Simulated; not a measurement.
## Single-point calculation, with input and output: Co2Si2

- system: Co2Si2, multiplicity 3
- method: UKS BHLYP-D4/def2-TZVP

The geometry comes from this level: PBE-D4/def2-SVP.

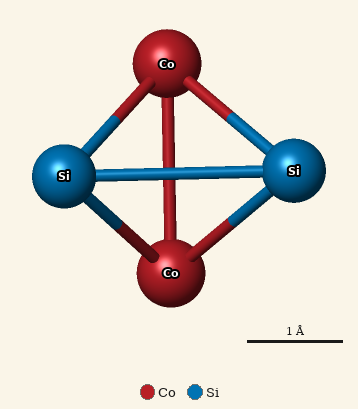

Figure 1. The structure (ball-and-stick view, seen at a tilt). Sticks mark near contacts.

## The input
```yaml
crystal:
  periodic: [false, false, false]
  atoms:
    - {symbol: Co, position_ang: [0.999131, -0.579042, 0.700799]}
    - {symbol: Co, position_ang: [-0.306007, -0.650673, -1.085499]}
    - {symbol: Si, position_ang: [-1.159333, -0.037225, 0.812349]}
    - {symbol: Si, position_ang: [0.466209, 1.266929, -0.427640]}
basis:
  gaussian: {orbitals: def2-TZVP, initial_orbitals: start.molden}
magnetization: {spin_polarized: true, initial_magnetization: 2}
hamiltonian: {xc: {name: BHLYP}, dispersion: d4}
scf: {omitted_lower_state_checks: [starts]}
output: {orbitals: {seedname: orbitals}}
```

Launch command:
```bash
dft run in.yaml --threads 4 --pin off --events-out ev --progress --plain --max-ram 4787MiB
```

## Output
```
Functional definition: BHLYP
  name "BHLYP"
  cite "Becke, J. Chem. Phys. 98, 1372 (1993) doi:10.1063/1.464304"
  cite "Becke, Phys. Rev. A 38, 3098 (1988) doi:10.1103/PhysRevA.38.3098"
  cite "Lee, Yang & Parr, Phys. Rev. B 37, 785 (1988) doi:10.1103/PhysRevB.37.785"
  parameter a = 0.5
  exchange = (1 - a)*b88_x + a*exact_x
  correlation = lyp_c
these checks for a lower state are left out or cut short: starts
1319 factors; integrals over basis functions are off by at most 7.8e-4 eV
mean field evaluation 1: about -91002.8128 eV, gradient 9.2e0 eV
mean field evaluation 2: about -91003.4155 eV, gradient 1.1e0 eV
mean field evaluation 4: about -91003.8762 eV, gradient 9.6e-1 eV
mean field evaluation 8: about -91003.8850 eV, gradient 3.2e-3 eV
mean field evaluation 16: about -91003.8850 eV, gradient 7.2e-6 eV
mean field -91003.88503119 eV, -3344.3310902475 hartree, gradient 7.1e-6 eV, S^2 3.591831; 0 other end points of the search recorded, 0 dependent functions left out
reference -91003.88516912 eV, -3344.3310953164 hartree; 42, 40 occupied and 122, 124 virtual orbitals, 1319 factors
Total energy: -91004.23688016 eV, -3344.3440204586 hartree
Checks for a lower state left out: starts
```

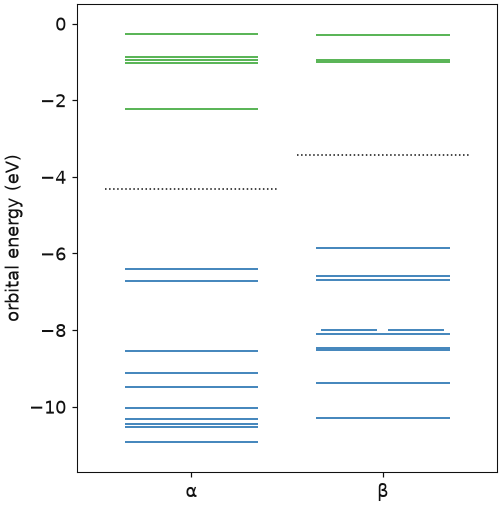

Figure 2. Orbital energies near the frontier for α and β spins; the dotted line parts filled from empty levels, and levels within 0.02 eV of each other stand side by side. α: highest filled −6.40 eV, lowest empty −2.24 eV, 4.16 eV apart; β: highest filled −5.87 eV, lowest empty −1.00 eV, 4.87 eV apart.

## Summary

```json
{"quantity": "outcome", "value": "converged"}
{"quantity": "total energy", "value": "−91004.2369 eV"}
{"quantity": "mean-field energy", "value": "−91003.8852 eV"}
{"quantity": "dispersion energy", "value": "−0.3517 eV"}
{"quantity": "⟨S²⟩", "value": "3.592"}
{"quantity": "SCF solution under orbital rotations", "value": "stable"}
{"quantity": "HOMO (either spin)", "value": "−5.87 eV"}
{"quantity": "LUMO (either spin)", "value": "−2.24 eV"}
{"quantity": "hardware", "value": "4 threads of Arm Neoverse V2, 23 GiB of memory available, shared host"}
{"quantity": "wall time", "value": "28 s (CPU time 1.8 min)"}
{"quantity": "peak memory", "value": "0.72 GiB"}
```

## Notes

⟨S²⟩ is 3.59 against 2.00 for a pure state: the solution is spin-contaminated.
